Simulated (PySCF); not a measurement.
# A diatomic session: RbI

One job finds the state of RbI, follows it along the bond with each method and fits the curves.

The runs use PySCF 2.14.0; Rb def2-SVP with ECP28, I def2-SVP with ECP28, scalar-relativistic core potentials.

### 1 Input

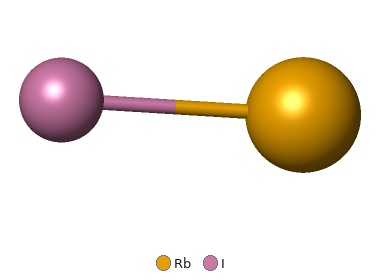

The two atoms at the starting distance (rubidium amber, iodine pink).

The job is set up so:

```json
{
  "atoms": "Rb, I",
  "charge": "0",
  "basis": "Rb def2-SVP with ECP28, I def2-SVP with ECP28",
  "Hamiltonian": "scalar-relativistic core potentials",
  "basis functions": "50",
  "electrons treated": "34",
  "masses in u": "84.9118, 126.9045",
  "levels": "PBE0, PBE, r²SCAN, PBEsol, BLYP, r²SCANh, HSE06, HF, MP2, SCS-MP2, CCSD, CCSD(T)",
  "grid": "80 radial by 434 angular points",
  "occupations": "held fixed by the projection of orbital angular momentum",
  "dissociation limit": "Rb + I, each in its ground configuration",
  "starting distance in angstrom": "3.370",
  "values of 2S to try": "0, 2"
}
```

Command:

```console
$ OMP_NUM_THREADS=1 python dia.py task.json out
```

The runs that follow: PBE0 along the bond; Excited determinants; PBE (GGA); r²SCAN; PBEsol (GGA); BLYP; r²SCANh; HSE06; RHF (mean field); Adding correlation.

What does the calculation give? Wanted: for each run, Re; ωe; De; μ.

As calculated:

Lowest PBE0 solution found, without spin–orbit coupling: ¹Σ⁺ (singlet), closed shell. The other levels ran on it alone.

```
      level    Re (Å)  ωe (cm⁻¹)  De (eV)   μ (D)
        RHF     3.314      130.6     2.64  -12.92
    RHF-MP2     3.256      137.3     3.16     n/a
RHF-SCS-MP2     3.266      136.1     3.11     n/a
   RHF-CCSD     3.262      136.8     3.02     n/a
RHF-CCSD(T)     3.260      137.1     3.04     n/a
        PBE     3.236      134.5     3.33  -11.27
     PBEsol     3.202      138.7     3.48  -11.20
       BLYP     3.266      131.1     3.17  -11.15
     r²SCAN     3.246      135.6     3.49  -12.07
    r²SCANh     3.242      136.3     3.48  -12.12
       PBE0     3.229      136.9     3.38  -11.82
      HSE06     3.231      136.9     3.38  -11.77
   measured  3.176879     138.51      n/a     n/a
```

De is counted to Rb + I in their ground configurations. A positive dipole means Rb(−)I(+).

Measured values: Huber and Herzberg, Constants of Diatomic Molecules, 1979.

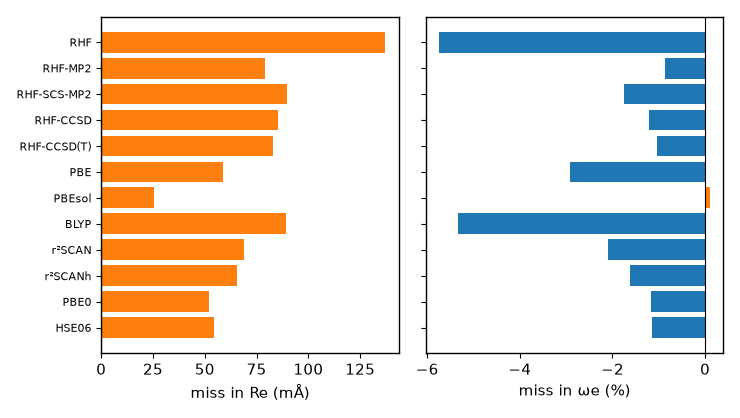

Differences in bond length and wavenumber from the measured constants.

Against the measured constants, the bond length is nearest at PBEsol (+25 mÅ) and farthest at RHF (+137 mÅ); the wavenumber is nearest at PBEsol (+0.1 %) and farthest at RHF (-5.7 %). In a basis this small the correlated methods are far from their limit, so the ranking is that of method and basis together. Of the levels with a De here, RHF gives the least (2.64 eV) and r²SCAN the most (3.49 eV).

Correlated steps freeze 4 core orbitals. These are scalar-relativistic numbers at best; spin–orbit coupling would shift them, the dissociation energy most.

**Sources of the measured values.**

Huber and Herzberg, Constants of Diatomic Molecules, 1979 reports, for the gas: bond length Re 3.17688 Å; harmonic wavenumber ωe 138.51 cm⁻¹.
